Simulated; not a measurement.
# Charge state 0 of O_i (8-fold void) in Al2O3 (R-3c)

Wanted: the geometry of O_i (8-fold void) at charge 0 in Al2O3 (R-3c), and the states that it brings. We take a cell of 80 host atoms with 1 O put in.

Method: plane-wave PAW DFT, PBEsol; relaxation and single points of a defect supercell.

## Step 1: The starting structure

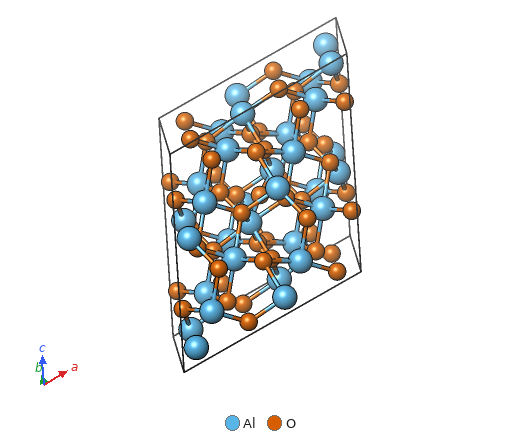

The cell as given, slightly off an axis (aluminium blue, oxygen orange). Bonds to atoms that aren't drawn are left out.

The cell holds 81 atoms: 32 Al and 49 O. Cell: a = 10.280 Å, b = 10.280 Å, c = 10.280 Å, α = 55.3°, β = 55.3°, γ = 55.3°. It derives from Al2O3 (space group R-3c). Nearest the centre at fractional (0.495, 0.496, 0.009): O81 at 0.00 Å, Al63 at 1.93 Å, Al12 at 1.93 Å, O47 at 1.93 Å, O10 at 1.93 Å, O59 at 1.98 Å, O28 at 1.99 Å, O75 at 2.04 Å.

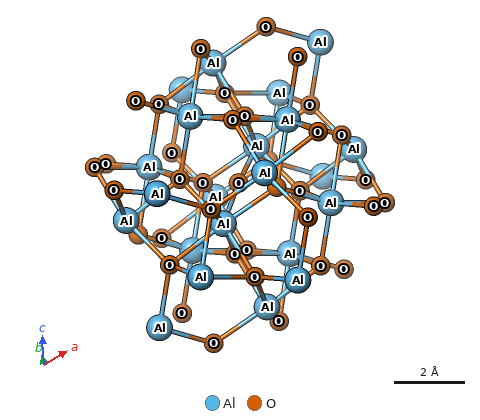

The atoms within 5 Å of the centre.

The host's dielectric constants go in as inputs: (3.30, 3.30, 3.26) for the electrons alone, (9.72, 9.72, 11.81) with the ions, from a response run on this crystal (DFPT, PBEsol) at that run's own cell.

The cell's shortest repeat is 9.5 Å.

The total moment is held at 2 μB.

## Step 2: Relaxation, PBEsol

Each atom starts 0.05 Å or so off its site in a random direction. Forces are taken at one point at (¼, ¼, ¼). The moment is locked at 2 μB to get this spin state; other moments, where tried, are runs of their own.

The input, q0_M2.relax/input.yaml:

```yaml
crystal:
  lattice:
    - [4.77386743, 2.75619364, 8.67653806]
    - [-4.77386743, 2.75619364, 8.67653806]
    - [0.0, -5.51238729, 8.67653806]
  atoms:
    - { symbol: Al, position: [0.32396044, 0.32396044, 0.32396044] }
    - { symbol: Al, position: [0.42603956, 0.42603956, 0.42603956] }
    - { symbol: Al, position: [0.07396044, 0.07396044, 0.07396044] }
    - { symbol: Al, position: [0.17603956, 0.17603956, 0.17603956] }
    - { symbol: O, position: [0.22207012, 0.02792988, 0.375] }
    - { symbol: O, position: [0.47207012, 0.125, 0.27792988] }
    - { symbol: O, position: [0.02792988, 0.375, 0.22207012] }
    - { symbol: O, position: [0.375, 0.22207012, 0.02792988] }
    - { symbol: O, position: [0.125, 0.27792988, 0.47207012] }
    - { symbol: O, position: [0.27792988, 0.47207012, 0.125] }
    - { symbol: Al, position: [0.32396044, 0.32396044, 0.82396044] }
    - { symbol: Al, position: [0.42603956, 0.42603956, 0.92603956] }
    - { symbol: Al, position: [0.07396044, 0.07396044, 0.57396044] }
    - { symbol: Al, position: [0.17603956, 0.17603956, 0.67603956] }
    - { symbol: O, position: [0.22207012, 0.02792988, 0.875] }
    - { symbol: O, position: [0.47207012, 0.125, 0.77792988] }
    - { symbol: O, position: [0.02792988, 0.375, 0.72207012] }
    - { symbol: O, position: [0.375, 0.22207012, 0.52792988] }
    - { symbol: O, position: [0.125, 0.27792988, 0.97207012] }
    - { symbol: O, position: [0.27792988, 0.47207012, 0.625] }
    - { symbol: Al, position: [0.32396044, 0.82396044, 0.32396044] }
    - { symbol: Al, position: [0.42603956, 0.92603956, 0.42603956] }
    - { symbol: Al, position: [0.07396044, 0.57396044, 0.07396044] }
    - { symbol: Al, position: [0.17603956, 0.67603956, 0.17603956] }
    - { symbol: O, position: [0.22207012, 0.52792988, 0.375] }
    - { symbol: O, position: [0.47207012, 0.625, 0.27792988] }
    - { symbol: O, position: [0.02792988, 0.875, 0.22207012] }
    - { symbol: O, position: [0.375, 0.72207012, 0.02792988] }
    - { symbol: O, position: [0.125, 0.77792988, 0.47207012] }
    - { symbol: O, position: [0.27792988, 0.97207012, 0.125] }
    - { symbol: Al, position: [0.32396044, 0.82396044, 0.82396044] }
    - { symbol: Al, position: [0.42603956, 0.92603956, 0.92603956] }
    - { symbol: Al, position: [0.07396044, 0.57396044, 0.57396044] }
    - { symbol: Al, position: [0.17603956, 0.67603956, 0.67603956] }
    - { symbol: O, position: [0.22207012, 0.52792988, 0.875] }
    - { symbol: O, position: [0.47207012, 0.625, 0.77792988] }
    - { symbol: O, position: [0.02792988, 0.875, 0.72207012] }
    - { symbol: O, position: [0.375, 0.72207012, 0.52792988] }
    - { symbol: O, position: [0.125, 0.77792988, 0.97207012] }
    - { symbol: O, position: [0.27792988, 0.97207012, 0.625] }
    - { symbol: Al, position: [0.82396044, 0.32396044, 0.32396044] }
    - { symbol: Al, position: [0.92603956, 0.42603956, 0.42603956] }
    - { symbol: Al, position: [0.57396044, 0.07396044, 0.07396044] }
    - { symbol: Al, position: [0.67603956, 0.17603956, 0.17603956] }
    - { symbol: O, position: [0.72207012, 0.02792988, 0.375] }
    - { symbol: O, position: [0.97207012, 0.125, 0.27792988] }
    - { symbol: O, position: [0.52792988, 0.375, 0.22207012] }
    - { symbol: O, position: [0.875, 0.22207012, 0.02792988] }
    - { symbol: O, position: [0.625, 0.27792988, 0.47207012] }
    - { symbol: O, position: [0.77792988, 0.47207012, 0.125] }
    - { symbol: Al, position: [0.82396044, 0.32396044, 0.82396044] }
    - { symbol: Al, position: [0.92603956, 0.42603956, 0.92603956] }
    - { symbol: Al, position: [0.57396044, 0.07396044, 0.57396044] }
    - { symbol: Al, position: [0.67603956, 0.17603956, 0.67603956] }
    - { symbol: O, position: [0.72207012, 0.02792988, 0.875] }
    - { symbol: O, position: [0.97207012, 0.125, 0.77792988] }
    - { symbol: O, position: [0.52792988, 0.375, 0.72207012] }
    - { symbol: O, position: [0.875, 0.22207012, 0.52792988] }
    - { symbol: O, position: [0.625, 0.27792988, 0.97207012] }
    - { symbol: O, position: [0.77792988, 0.47207012, 0.625] }
    - { symbol: Al, position: [0.82396044, 0.82396044, 0.32396044] }
    - { symbol: Al, position: [0.92603956, 0.92603956, 0.42603956] }
    - { symbol: Al, position: [0.57396044, 0.57396044, 0.07396044] }
    - { symbol: Al, position: [0.67603956, 0.67603956, 0.17603956] }
    - { symbol: O, position: [0.72207012, 0.52792988, 0.375] }
    - { symbol: O, position: [0.97207012, 0.625, 0.27792988] }
    - { symbol: O, position: [0.52792988, 0.875, 0.22207012] }
    - { symbol: O, position: [0.875, 0.72207012, 0.02792988] }
    - { symbol: O, position: [0.625, 0.77792988, 0.47207012] }
    - { symbol: O, position: [0.77792988, 0.97207012, 0.125] }
    - { symbol: Al, position: [0.82396044, 0.82396044, 0.82396044] }
    - { symbol: Al, position: [0.92603956, 0.92603956, 0.92603956] }
    - { symbol: Al, position: [0.57396044, 0.57396044, 0.57396044] }
    - { symbol: Al, position: [0.67603956, 0.67603956, 0.67603956] }
    - { symbol: O, position: [0.72207012, 0.52792988, 0.875] }
    - { symbol: O, position: [0.97207012, 0.625, 0.77792988] }
    - { symbol: O, position: [0.52792988, 0.875, 0.72207012] }
    - { symbol: O, position: [0.875, 0.72207012, 0.52792988] }
    - { symbol: O, position: [0.625, 0.77792988, 0.97207012] }
    - { symbol: O, position: [0.77792988, 0.97207012, 0.625] }
    - { symbol: O, position: [0.494839, 0.495925, 0.009237] }
  host:
    repeats: [2, 2, 2]
    atoms:
      - { symbol: Al, position: [0.64792089, 0.64792089, 0.64792089] }
      - { symbol: Al, position: [0.85207911, 0.85207911, 0.85207911] }
      # ... 8 more atoms of the perfect host
basis:
  ecutwfc: 420
  xc_grid: 2
hamiltonian:
  xc: pbesol
kpoints:
  mp_grid: { grid: [1, 1, 1], shift: [0.25, 0.25, 0.25] }
magnetization:
  spin_polarized: true
  initial_magnetization: 2
  spin_locking: { lock_magnetization: hard }
scf:
  occupations: { method: fixed }
  max_iter: 80
output:
  forces: true
  charged_corrections:
    epsilon: [3.3, 3.3, 3.26]
    static_epsilon: [9.72, 9.72, 11.81]
    defect_position: [0.494839, 0.495925, 0.009237]
relax:
  f_tol: 0.02
  max_steps: 80
  random_displacement: { amplitude: 0.05, seed: 7958 }
checkpoint:
  write: "../q0_M2.relax.run"
  compress: false
  write_wavefunctions: true
  write_every: 100000
```

Started as:

```sh
> dft run input.yaml --threads 8 --pin off --max-ram 22609MiB --backend cpu --events-out ev --progress --plain --runs-dir out
```

Numbers of over 12 decimals in the logs are rounded to 6 here.

What it wrote:

```text
[... repeated set-up lines and file paths are left out, and long positions are rounded to six places ...]
Engine: dft, aarch64-unknown-linux-gnu
Pseudopotentials: kind: paw
Pseudopotential: Al, paw, valence charge 3, recommended cutoff 420 eV (normal), Al.paw
Pseudopotential: O, paw, valence charge 6, recommended cutoff 420 eV (normal), O.paw
Functional definition: PBEsol
  exchange = pbesol_x
  correlation = pbesol_c
Crystal: 81 atoms, lattice volume = 684.980 Å³
Basis set: ecut = 420 eV, 13367 PW (Γ), exchange–correlation on 144×144×144 points (8 copies of the dense FFT grid, shifted against one another)
Bands: 277, of which v1, the nominal top of the filled ones, is band 195 counted from 1 (194 counted from 0)
Symmetry: 1 space group operations
k-points: 1
Non-local potential: Al, projectors of the file, l = 0: 2, l = 1: 2, l = 2: 1
Non-local potential: O, projectors of the file, l = 0: 2, l = 1: 2, l = 2: 1
PAW form: soft (Blöchl's): semilocal exchange-correlation on the pseudo side does not see the compensation charge
PAW frozen core: Al, regenerated for the run's functional, and the local potential with it (the file was generated under x = pbe(κ = 0.804, μ = 0.219515), c = pbe(β = 0.066725))
PAW frozen core: O, regenerated for the run's functional, and the local potential with it (the file was generated under x = pbe(κ = 0.804, μ = 0.219515), c = pbe(β = 0.066725))
PAW one-centre angular grid: Al, 110 points (default); XC on 64 Gauss nodes
PAW one-centre angular grid: O, 110 points (default); XC on 64 Gauss nodes
Initial density: superposition of atomic densities (chi_scale 0.1, normalization cell, long waves kept (reshape's long-wave potential 0.20 eV rms))
Starting moments: Σ|m| = 2 μB on 81 of 81 sites
Initial wavefunctions: pseudopotential atomic-orbital guess
Functional: x = pbesol(κ = 0.804, μ = 0.123457), c = pbesol(β = 0.046)
SCF iter   1: F=—  HF=-44407.084304 eV  |F-HF|=—  |Δ(HF+E_count)|=         —  Δρ=6.40e-2 (↑6.05e-2 ↓6.40e-2)  dr2=9.27e1  dr2_m=2.47e0  M=2.000 μB ∫|m|=2.048 μB  β_m=0.30  ethr=3.10e-3  ⟨swp⟩=5.0  Hψ=1676  notcnv=0  defer=158
preconditioner: auto → Resta (q_TF=auto, 2.484 Å⁻¹)  ε∞=3.4  [insulator: Δε(μ)=1.157 eV  Ē_g=18.252 eV  n_scr=174 (ndim 8)  ℏωp=28.0 eV  f_vac=0.000  ε∞_Penn≈3.4]
spin=Collinear: Resta preconditioning applied to the charge; magnetization (m = ρ↑ − ρ↓) channel mixes plain (no charge-response kernel on spin).
SCF iter   2: F=—  HF=-44386.265004 eV  |F-HF|=—  |Δ(HF+E_count)|=    2.08e1  Δρ=3.24e-2 (↑3.17e-2 ↓3.24e-2)  dr2=2.28e1  dr2_m=1.17e0  M=2.000 μB ∫|m|=2.037 μB  β_m=0.43  ethr=3.10e-3  ⟨swp⟩=2.0  Hψ=943  notcnv=0  defer=160
SCF iter   3: F=—  HF=-44380.463421 eV  |F-HF|=—  |Δ(HF+E_count)|=    5.80e0  Δρ=1.43e-2 (↑1.37e-2 ↓1.43e-2)  dr2=2.21e0  dr2_m=2.20e-1  M=2.000 μB ∫|m|=2.059 μB  β_m=0.67  ethr=3.10e-3  ⟨swp⟩=2.0  Hψ=867  notcnv=0  defer=159
SCF iter   4: F=—  HF=-44380.205564 eV  |F-HF|=—  |Δ(HF+E_count)|=   2.58e-1  Δρ=4.52e-3 (↑3.49e-3 ↓4.52e-3)  dr2=3.28e-1  dr2_m=7.61e-3  M=2.000 μB ∫|m|=2.096 μB  β_m=0.56  ethr=5.67e-4  ⟨swp⟩=2.5  Hψ=877  notcnv=0  defer=160
SCF iter   5: F=—  HF=-44380.138593 eV  |F-HF|=—  |Δ(HF+E_count)|=   6.70e-2  Δρ=7.22e-4 (↑7.12e-4 ↓7.22e-4)  dr2=7.43e-3  dr2_m=2.16e-4  M=2.000 μB ∫|m|=2.103 μB  β_m=0.70  ethr=8.42e-5  ⟨swp⟩=2.5  Hψ=918  notcnv=0  defer=160
SCF iter   6: F=—  HF=-44380.143562 eV  |F-HF|=—  |Δ(HF+E_count)|=   4.97e-3  Δρ=3.37e-4 (↑2.89e-4 ↓3.37e-4)  dr2=1.60e-3  dr2_m=4.51e-5  M=2.000 μB ∫|m|=2.105 μB  β_m=0.78  ethr=1.90e-6  ⟨swp⟩=2.0  Hψ=706  notcnv=0  defer=160
SCF iter   7: F=—  HF=-44380.144363 eV  |F-HF|=—  |Δ(HF+E_count)|=   8.01e-4  Δρ=2.03e-4 (↑1.44e-4 ↓2.03e-4)  dr2=6.12e-4  dr2_m=1.66e-5  M=2.000 μB ∫|m|=2.106 μB  β_m=0.67  ethr=4.10e-7  ⟨swp⟩=2.0  Hψ=795  notcnv=0  defer=160
SCF iter   8: F=—  HF=-44380.144304 eV  |F-HF|=—  |Δ(HF+E_count)|=   5.87e-5  Δρ=3.33e-5 (↑3.24e-5 ↓3.33e-5)  dr2=2.77e-5  dr2_m=5.29e-7  M=2.000 μB ∫|m|=2.106 μB  β_m=0.78  ethr=1.57e-7  ⟨swp⟩=2.0  Hψ=767  notcnv=0  defer=160
SCF iter   9: F=-44380.144309 eV  HF=-44380.144314 eV  |F-HF|=5.27e-6  |Δ(HF+E_count)|=   1.01e-5  Δρ=2.10e-5 (↑2.03e-5 ↓2.10e-5)  dr2=8.79e-6  dr2_m=5.19e-8  M=2.000 μB ∫|m|=2.106 μB  ethr=2.56e-9  ⟨swp⟩=4.0  Hψ=1400  notcnv=0
SCF 1 converged in 9 iterations: F = -44380.144309 eV  dr2 = 8.79e-6
  greatest PAW one-centre occupation: 0.909 electrons in one spin orbital (limit 2), on the O atom at site 80 (counted from 0), in its partial waves of l = 0
relax step   1: F+E_penalty+E_count = -44380.14430882 eV  Δ(F+E_penalty+E_count) = +0.000e0 eV  max|allowed force component| = 3.243e0 eV/Å  Δτ_max = 0.0000 Å  (9 SCF iters, dr2 threshold 1.00e-5 eV, accepted)
[... the SCF cycles and remarks between the steps are left out from here to the last step ...]
relax step   2: F+E_penalty+E_count = -44382.52799451 eV  Δ(F+E_penalty+E_count) = -2.384e0 eV  max|allowed force component| = 1.279e0 eV/Å  Δτ_max = 0.1097 Å  (6 SCF iters, dr2 threshold 1.00e-4 eV, accepted)
relax step   3: F+E_penalty+E_count = -44383.48321282 eV  Δ(F+E_penalty+E_count) = -9.552e-1 eV  max|allowed force component| = 1.457e-1 eV/Å  Δτ_max = 0.1265 Å  (6 SCF iters, dr2 threshold 1.00e-4 eV, accepted)
relax step   4: F+E_penalty+E_count = -44383.49585738 eV  Δ(F+E_penalty+E_count) = -1.264e-2 eV  max|allowed force component| = 6.835e-2 eV/Å  Δτ_max = 0.0187 Å  (6 SCF iters, dr2 threshold 1.33e-6 eV, accepted)
SCF iter   1: F=—  HF=-44383.496605 eV  |F-HF|=—  |Δ(HF+E_count)|=         —  Δρ=5.20e-4 (↑2.84e-4 ↓5.20e-4)  dr2=1.12e-3  dr2_m=7.21e-4  M=2.000 μB ∫|m|=2.144 μB  β_m=0.30  ethr=2.08e-6  ⟨swp⟩=4.0  Hψ=1084  notcnv=0  defer=160
SCF iter   2: F=—  HF=-44383.496655 eV  |F-HF|=—  |Δ(HF+E_count)|=   5.08e-5  Δρ=3.44e-4 (↑2.11e-4 ↓3.44e-4)  dr2=4.03e-4  dr2_m=3.64e-4  M=2.000 μB ∫|m|=2.144 μB  β_m=0.56  ethr=2.87e-7  ⟨swp⟩=2.0  Hψ=719  notcnv=0  defer=157
SCF iter   3: F=—  HF=-44383.496796 eV  |F-HF|=—  |Δ(HF+E_count)|=   1.40e-4  Δρ=1.21e-4 (↑5.29e-5 ↓1.21e-4)  dr2=7.89e-5  dr2_m=3.31e-5  M=2.000 μB ∫|m|=2.144 μB  β_m=0.55  ethr=1.03e-7  ⟨swp⟩=2.0  Hψ=790  notcnv=0  defer=156
SCF iter   4: F=—  HF=-44383.497297 eV  |F-HF|=—  |Δ(HF+E_count)|=   5.01e-4  Δρ=1.89e-5 (↑1.49e-5 ↓1.89e-5)  dr2=2.63e-6  dr2_m=7.35e-7  M=2.000 μB ∫|m|=2.144 μB  β_m=0.73  ethr=2.02e-8  ⟨swp⟩=2.0  Hψ=786  notcnv=0  defer=156
SCF iter   5: F=—  HF=-44383.497297 eV  |F-HF|=—  |Δ(HF+E_count)|=   4.45e-8  Δρ=7.26e-6 (↑5.07e-6 ↓7.26e-6)  dr2=7.15e-7  dr2_m=5.05e-8  M=2.000 μB ∫|m|=2.144 μB  β_m=0.66  ethr=6.74e-10  ⟨swp⟩=2.0  Hψ=788  notcnv=0  defer=156
SCF iter   6: F=-44383.497297 eV  HF=-44383.497297 eV  |F-HF|=1.71e-8  |Δ(HF+E_count)|=   1.40e-7  Δρ=1.90e-6 (↑1.53e-6 ↓1.90e-6)  dr2=4.16e-8  dr2_m=5.63e-9  M=2.000 μB ∫|m|=2.144 μB  ethr=2.56e-11  ⟨swp⟩=2.0  Hψ=1616  notcnv=0
SCF 5 converged in 6 iterations: F = -44383.497297 eV  dr2 = 4.16e-8
relax step   5: F+E_penalty+E_count = -44383.49729678 eV  Δ(F+E_penalty+E_count) = -1.439e-3 eV  max|allowed force component| = 8.994e-3 eV/Å  Δτ_max = 0.0069 Å  (6 SCF iters, accepted)
NSCF: frozen V_eff on 1 k-points
the band table was solved once a step of the walk had ended and its energy, with any forces and stress, was formed, with the checks that follow a solve (2878 applications of the Hamiltonian). They found nothing against the state; [...]
SCF converged after 6 iterations
Stability checked in part: among states of this total moment the steps that led to this state did not find it unstable. No probe was made; neither looks for a lower state of another moment (fixed_total_moment; see scf.lower_state_search)
Magnetization: 2.0000 μB (196.0000 up, 194.0000 down)
Absolute magnetization: 2.1451 μB (∫|ρ↑−ρ↓|, with the PAW one-centre terms)
Spin contamination: 0.0051 ħ² per cell (⟨S²⟩ above its minimum at these occupations)
Per-site moments (μB) at R_I (Å): [(-0.000383814, 0.763653), (0.000794007, 0.761677), (-6.713213820979894e-6, 0.766632), [... 78 left out ...]
Free energy (F): -44383.497297 eV
Harris-Foulkes:  -44383.497297 eV  (|F-HF|=1.71e-8)
Internal energy: -44383.497297 eV  (E = F + TS)
E sigma→0 (E₀):  -44383.497297 eV
Fermi energy:    8.623501 (↑ 8.332613, ↓ 8.623501) eV
--- Per-component energies (eV) ---
  E_band       = 517.477445
  E_kinetic    = 9611.594160
  E_local      = -16054.655978  (includes V_loc(G=0)·N_el)
  E_nonlocal   = 2663.838924
  E_hartree    = 5917.466425
  E_xc         = -4921.621848
  E_vxc        = -5637.141226  (∫ρ·V_xc dr)
  E_paw        = -22047.540654  (= ΣΔE_a)
  E_vpaw       = -1901.214587  (= ΣTr[D̂ρ^β])
  E_aug_tail   = 0.123548  (compensation charges beyond the density's cutoff)
  E_ewald      = -19555.043429
  E_core_change = 2.341556  (= ΣΔE_core)
  E_smearing   = -0.000000  (= −TS)
  E_closure    = -0.000000  (closes the sum)
  Σ components = -44383.497297   (vs F -44383.497297, Δ=0.00e0)
--- Forces (eV/Å), atoms counted from 1 ---
  atom   1  Al    -0.00375476     0.00034560    -0.00351839
  atom   2  Al    -0.00290186     0.00130332     0.00359119
  [... 7 atoms left out ...]
  atom  10  O      0.00101025    -0.00121613    -0.00142871
  [... 1 atom left out ...]
  atom  12  Al    -0.00326253    -0.00483449     0.00899526
  [... 15 atoms left out ...]
  atom  28  O      0.00273838    -0.00349279    -0.00024585
  [... 7 atoms left out ...]
  atom  36  O      0.00436287     0.00086067    -0.00070238
  [... 10 atoms left out ...]
  atom  47  O     -0.00138988     0.00128246    -0.00276615
  [... 11 atoms left out ...]
  atom  59  O     -0.00182345     0.00181066     0.00339711
  [... 3 atoms left out ...]
  atom  63  Al     0.00350242    -0.00289797    -0.00530358
  [... 11 atoms left out ...]
  atom  75  O      0.00202747     0.00250601    -0.00095114
  [... 5 atoms left out ...]
  atom  81  O     -0.00149844    -0.00229842     0.00391235
  max |Σ_I F_I| component: 9.66e-5 eV/Å
--- Band table (eV) ---
  k-point 0 ↑: bands = ["-11.8056", "-11.1592", "-10.7678", "-10.4730", [... 269 left out ...] "20.7376", "20.8390", "20.8401", "20.8974"]
  k-point 0 ↓: bands = ["-11.4918", "-10.9542", "-10.5415", "-10.4309", [... 269 left out ...] "20.7476", "20.8510", "20.8522", "20.9016"]
--- Relaxed structure (5 steps of the walk, 5 accepted, 0 SCFs on fresh bases) ---
  F+E_penalty+E_count = -44383.49729678 eV   max|allowed force component| = 8.994e-3 eV/Å
  atoms:
    - { symbol: Al, position: [0.323147, 0.320124, 0.329144] }
    - { symbol: Al, position: [0.426196, 0.425113, 0.428535] }
    [... 7 atoms left out ...]
    - { symbol: O, position: [0.260739, 0.466176, 0.139391] }
    [... 1 atom left out ...]
    - { symbol: Al, position: [0.427766, 0.427704, 0.926771] }
    [... 15 atoms left out ...]
    - { symbol: O, position: [0.359741, 0.739326, 0.032965] }
    [... 7 atoms left out ...]
    - { symbol: O, position: [0.466033, 0.640378, 0.759806] }
    [... 10 atoms left out ...]
    - { symbol: O, position: [0.533898, 0.359757, 0.238369] }
    [... 11 atoms left out ...]
    - { symbol: O, position: [0.640326, 0.260569, 0.965237] }
    [... 3 atoms left out ...]
    - { symbol: Al, position: [0.572089, 0.572257, 0.071348] }
    [... 11 atoms left out ...]
    - { symbol: O, position: [0.739116, 0.533858, 0.858971] }
    [... 5 atoms left out ...]
    - { symbol: O, position: [0.499924, 0.499883, -0.000989] }
```

Elapsed: 51 s, on 8 threads of Arm Neoverse V2, shared host; peak memory 2.4 GiB.

(Continued in part 2 of 2.)

[Logs are printed without paths, hosts, clocks, repeated set-up lines and the standing remarks that a program may print on its own settings, such as how far it seeks lower states.]

[Hosts, paths, dates, database ids (printed as entryN), source tags and the programs' standing remarks are cut or masked in the printed files.]

[A defect's name tells the site on which it was built; relaxed atoms can leave that site.]

[For some hosts the program warned that the k-mesh of the response run may be too coarse for force constants and the static dielectric constant; such warnings are not shown here.]
